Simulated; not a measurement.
# SiNH₅ (singlet): the correlation ladder at distance N1–H4 along a hydrogen transfer = 1.734 Å, cc-pVDZ, part 2 of 2

Gaussian basis; cc-pVDZ, core rule «outside noble gas», up to 6 orbitals frozen.

**8. CASSCF and MRCISD+Q, 2 electrons in 2 orbitals**

Contents of in.yaml:

```yaml
crystal:
  periodic: [false, false, false]
  atoms:
    - {symbol: N, position_ang: [-2.077666, 0.025300, -0.018825]}
    - {symbol: H, position_ang: [-2.374946, 0.993134, -0.018825]}
    - {symbol: H, position_ang: [-2.374945, -0.376999, 0.861435]}
    - {symbol: H, position_ang: [-0.343666, 0.025300, -0.018825]}
    - {symbol: Si, position_ang: [1.096334, 0.025300, -0.018825]}
    - {symbol: H, position_ang: [1.708514, -0.848984, 1.071187]}
    - {symbol: H, position_ang: [1.708514, -0.848984, -1.108837]}
basis:
  gaussian: {orbitals: cc-pVDZ}
correlation: {method: fic_mrcisd_q, electrons: outside_noble_gas, active_space: {window: {electrons: 2, orbitals: 2}}}
```

Started as:

```
dft run in.yaml --threads 1 --pin off --events-out ev --progress --plain --max-ram 2393MiB
```

The program printed, cut to the lines that bear on the results:

```text
Functional definition: HF
  name "HF"
  cite "Fock, Z. Phys. 61, 126 (1930) doi:10.1007/BF01340294"
  parent pbe
[...]
534 factors; integrals over basis functions are off by at most 1.5e-3 eV
[...]
mean field -9416.68675896 eV, -346.0568555323 hartree, gradient 2.7e-6 eV, S^2 0.000000; 2 other end points of the search recorded, 0 dependent functions left out; unrestricted orbitals would lower it
reference -9416.68675896 eV, -346.0568555323 hartree; 13, 13 occupied and 44, 44 virtual orbitals, 534 factors
state -9419.49153866 eV, -346.1599292849 hartree
contracted CI cycle   1: correlation 0.00000000 eV, 0.0000000000 hartree, residual 2.47e1 eV
contracted CI cycle   2: correlation -7.22164832 eV, -0.2653906808 hartree, residual 3.22e0 eV
contracted CI cycle   3: correlation -7.37145347 eV, -0.2708959183 hartree, residual 8.02e-1 eV
contracted CI cycle   4: correlation -7.38098399 eV, -0.2712461587 hartree, residual 2.19e-1 eV
contracted CI cycle   5: correlation -7.38183304 eV, -0.2712773605 hartree, residual 6.37e-2 eV
contracted CI cycle   6: correlation -7.38190476 eV, -0.2712799965 hartree, residual 2.26e-2 eV
contracted CI cycle   7: correlation -7.38191454 eV, -0.2712803556 hartree, residual 8.78e-3 eV
contracted CI cycle   8: correlation -7.38191622 eV, -0.2712804174 hartree, residual 3.48e-3 eV
contracted CI cycle   9: correlation -7.38191648 eV, -0.2712804269 hartree, residual 1.39e-3 eV
state -9419.49153866 eV, -346.1599292849 hartree; corrected -9427.69060426 eV, -346.4612393883 hartree
Total energy: -9427.69060426 eV, -346.4612393883 hartree
```

It took 1.1 s on 1 thread of Intel Xeon 6975P-C, shared host.

From the report: 4 determinants; active occupations 1.31, 0.69.

**9. CASSCF and NEVPT2, 2 electrons in 2 orbitals**

in.yaml, as its differences from that of step 8:

```diff
@@ -12,2 +12,2 @@
   gaussian: {orbitals: cc-pVDZ}
-correlation: {method: fic_mrcisd_q, electrons: outside_noble_gas, active_space: {window: {electrons: 2, orbitals: 2}}}
+correlation: {method: sc_nevpt2, electrons: outside_noble_gas, active_space: {window: {electrons: 2, orbitals: 2}}}
```

Same command.

The program printed:

```text
Functional definition: HF
  name "HF"
  cite "Fock, Z. Phys. 61, 126 (1930) doi:10.1007/BF01340294"
  parent pbe
  exchange = exact_x
  correlation = 0
534 factors; integrals over basis functions are off by at most 1.5e-3 eV
mean field evaluation 1: about -9411.1735 eV, gradient 4.1e1 eV
mean field evaluation 2: about -9411.1741 eV, gradient 4.1e1 eV
mean field evaluation 4: about -9416.2556 eV, gradient 6.8e0 eV
mean field evaluation 8: about -9416.6869 eV, gradient 1.0e-1 eV
mean field evaluation 16: about -9414.4004 eV, gradient 2.4e1 eV
mean field -9416.68675896 eV, -346.0568555323 hartree, gradient 2.7e-6 eV, S^2 0.000000; 2 other end points of the search recorded, 0 dependent functions left out; unrestricted orbitals would lower it
reference -9416.68675896 eV, -346.0568555323 hartree; 13, 13 occupied and 44, 44 virtual orbitals, 534 factors
state -9419.49153866 eV, -346.1599292849 hartree
state -9419.49153866 eV, -346.1599292849 hartree; corrected -9426.38640860 eV, -346.4133110819 hartree
Total energy: -9426.38640860 eV, -346.4133110819 hartree
```

Wall time 0.63 s (1 thread of Intel Xeon 6975P-C, shared host).

From the report: 4 determinants; active occupations 1.31, 0.69.

**10. CASSCF and MRCISD+Q, 8 electrons in 8 orbitals**

in.yaml, as its differences from that of step 9:

```diff
@@ -12,2 +12,2 @@
   gaussian: {orbitals: cc-pVDZ}
-correlation: {method: sc_nevpt2, electrons: outside_noble_gas, active_space: {window: {electrons: 2, orbitals: 2}}}
+correlation: {method: fic_mrcisd_q, electrons: outside_noble_gas, active_space: {window: {electrons: 8, orbitals: 8}}}
```

Same command.

The program printed, cut to the lines that bear on the results:

```text
Functional definition: HF
  name "HF"
  cite "Fock, Z. Phys. 61, 126 (1930) doi:10.1007/BF01340294"
  parent pbe
[...]
534 factors; integrals over basis functions are off by at most 1.5e-3 eV
[...]
mean field -9416.68675896 eV, -346.0568555323 hartree, gradient 2.7e-6 eV, S^2 0.000000; 2 other end points of the search recorded, 0 dependent functions left out; unrestricted orbitals would lower it
reference -9416.68675896 eV, -346.0568555323 hartree; 13, 13 occupied and 44, 44 virtual orbitals, 534 factors
state -9421.41254504 eV, -346.2305249673 hartree
contracted CI cycle   1: correlation 0.00000000 eV, 0.0000000000 hartree, residual 2.14e1 eV
contracted CI cycle   2: correlation -5.64012708 eV, -0.2072708471 hartree, residual 3.51e0 eV
contracted CI cycle   3: correlation -5.79103552 eV, -0.2128166300 hartree, residual 8.26e-1 eV
[...]
contracted CI cycle   3: correlation -6.41789797 eV, -0.2358534001 hartree, residual 8.84e-1 eV
contracted CI cycle   4: correlation -6.42876626 eV, -0.2362528026 hartree, residual 2.29e-1 eV
contracted CI cycle   5: correlation -6.42956917 eV, -0.2362823087 hartree, residual 7.04e-2 eV
contracted CI cycle   6: correlation -6.42965798 eV, -0.2362855725 hartree, residual 2.90e-2 eV
contracted CI cycle   7: correlation -6.42967503 eV, -0.2362861992 hartree, residual 1.43e-2 eV
contracted CI cycle   8: correlation -6.42967876 eV, -0.2362863363 hartree, residual 6.45e-3 eV
contracted CI cycle   9: correlation -6.42967949 eV, -0.2362863632 hartree, residual 2.77e-3 eV
contracted CI cycle  10: correlation -6.42967965 eV, -0.2362863688 hartree, residual 1.28e-3 eV
state -9420.69861372 eV, -346.2042884754 hartree; corrected -9427.71328798 eV, -346.4620729997 hartree
state -9421.41254504 eV, -346.2305249673 hartree; corrected -9427.75864444 eV, -346.4637398190 hartree
[...]
Total energy: -9427.75864444 eV, -346.4637398190 hartree
```

Run time: 17 s. Hardware: 1 thread of Intel Xeon 6975P-C, shared host; peak memory 0.34 GiB.

From the report: 4,900 determinants; active occupations 1.99, 1.98, 1.97, 1.37, 0.63, 0.02, 0.02, 0.01.

**11. CASSCF and NEVPT2, 8 electrons in 8 orbitals**

in.yaml, as its differences from that of step 10:

```diff
@@ -12,2 +12,2 @@
   gaussian: {orbitals: cc-pVDZ}
-correlation: {method: fic_mrcisd_q, electrons: outside_noble_gas, active_space: {window: {electrons: 8, orbitals: 8}}}
+correlation: {method: sc_nevpt2, electrons: outside_noble_gas, active_space: {window: {electrons: 8, orbitals: 8}}}
```

Same command.

The program printed, cut to the lines that bear on the results:

```text
Functional definition: HF
  name "HF"
  cite "Fock, Z. Phys. 61, 126 (1930) doi:10.1007/BF01340294"
  parent pbe
[...]
534 factors; integrals over basis functions are off by at most 1.5e-3 eV
[...]
mean field -9416.68675896 eV, -346.0568555323 hartree, gradient 2.7e-6 eV, S^2 0.000000; 2 other end points of the search recorded, 0 dependent functions left out; unrestricted orbitals would lower it
reference -9416.68675896 eV, -346.0568555323 hartree; 13, 13 occupied and 44, 44 virtual orbitals, 534 factors
state -9421.41254504 eV, -346.2305249673 hartree
state -9421.41254504 eV, -346.2305249673 hartree; corrected -9426.38471307 eV, -346.4132487723 hartree
state -9421.12800828 eV, -346.2200684342 hartree
state -9421.12800828 eV, -346.2200684342 hartree; corrected -9426.31869042 eV, -346.4108224847 hartree
state -9421.41254504 eV, -346.2305249673 hartree; corrected -9426.38471307 eV, -346.4132487723 hartree
state -9420.69861372 eV, -346.2042884754 hartree
state -9420.69861372 eV, -346.2042884754 hartree; corrected -9426.46801708 eV, -346.4163101383 hartree
state -9420.69861372 eV, -346.2042884754 hartree; corrected -9426.46801708 eV, -346.4163101383 hartree
the orbitals are reached from a further start. From the first start the search ends at -9421.41252690 eV, -346.2305243009 hartree
WARN: the results are in doubt because another end's mean lies 0.714 eV lower, and its corrected mean 0.083 eV higher
Total energy: -9426.46801708 eV, -346.4163101383 hartree
In doubt: another end's mean lies 0.714 eV lower, and its corrected mean 0.083 eV higher
```

Wall time 11 s (1 thread of Intel Xeon 6975P-C, shared host).

From the report: 4,900 determinants; active occupations 1.99, 1.98, 1.97, 1.31, 0.69, 0.03, 0.02, 0.02. Mind the lines of doubt at the end of the log.

**12. Misses and costs**

No level here is safe as a reference; RCCSDT(Q) serves as a yardstick only. Rows without a time come out of other runs: HF, MP2 and CCSD of CCSD(T), CCSDT of CCSDT(Q), CASSCF and MRCISD of the multireference runs.

Differences are taken before rounding.

```tsv
method	energy from the lowest RHF (kcal/mol)	from RCCSDT(Q) (kcal/mol)	time
RHF	0.00	+257.16	
UHF	-66.71	+190.44	
RMP2	-208.35	+48.80	
UMP2	-221.40	+35.75	
CISD	-203.95	+53.20	2.9 s
RCCSD	-237.73	+19.43	
UCCSD	-250.25	+6.90	
RCCSD(T)	-254.98	+2.18	2 s
UCCSD(T)	-254.05	+3.10	5.5 s
BCCD(T)	-254.58	+2.57	2.1 s
RCCSDT	-254.98	+2.17	
RCCSDT(Q)	-257.16	0	68 s
CASSCF pair	-64.68	+192.48	
NEVPT2 pair	-223.68	+33.48	0.63 s
MRCISD pair	-234.91	+22.24	
MRCISD+Q pair	-253.75	+3.40	1.1 s
CASSCF frontier	-108.98	+148.18	
MRCISD frontier	-242.76	+14.40	
MRCISD+Q frontier	-255.32	+1.83	17 s
```

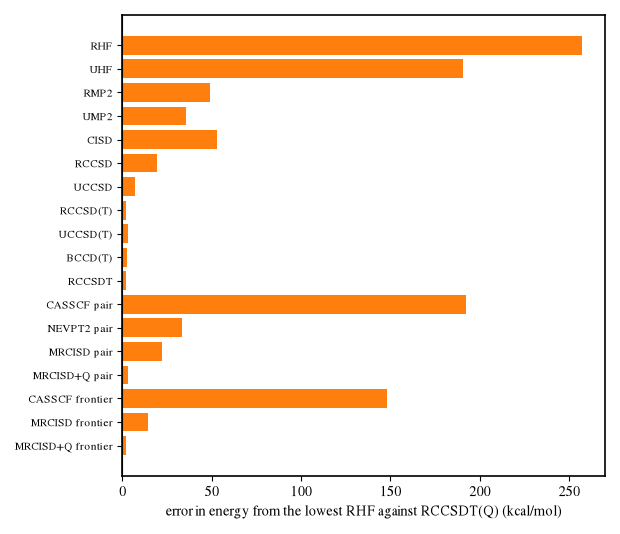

Deviations from RCCSDT(Q), method by method.

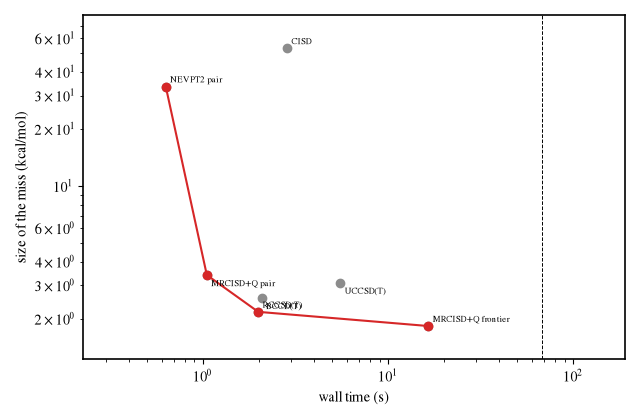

Accuracy for the time spent; red marks the levels that beat every quicker one drawn (of those quicker than the yardstick), and the dashed line is the time of RCCSDT(Q). Times are from a shared host.

Not comparable, so not listed: CASSCF and NEVPT2, 8 electrons in 8 orbitals (they don't share determinant, frozen orbitals or solution with the rows shown, or repeat one).

The program flags RCCSD(T), BCCD(T), RCCSDT(Q) as in doubt (see the logs), so the zero of the table is itself unsure.

**13. What came out**

The summary covers parts 1 to 2.

```
                        quantity            value
  RCCSDT(Q) below the RHF energy      -11.1513 eV
             RMP2 from RCCSDT(Q)  +48.80 kcal/mol
             UMP2 from RCCSDT(Q)  +35.75 kcal/mol
            RCCSD from RCCSDT(Q)  +19.43 kcal/mol
         RCCSD(T) from RCCSDT(Q)   +2.18 kcal/mol
         UCCSD(T) from RCCSDT(Q)   +3.10 kcal/mol
      NEVPT2 pair from RCCSDT(Q)  +33.48 kcal/mol
    MRCISD+Q pair from RCCSDT(Q)   +3.40 kcal/mol
MRCISD+Q frontier from RCCSDT(Q)   +1.83 kcal/mol
                   T1 diagnostic            0.046
```

What this shows: RCCSD(T) misses by +2.18 kcal/mol, 0.8 % of the correlation energy. CCSD(T) misses by +2.18 kcal/mol on the restricted determinant and by +3.10 kcal/mol on the unrestricted one; the two need not hold the same state or core. Warnings: restricted reference is unstable; spin contamination; large T1 diagnostic.
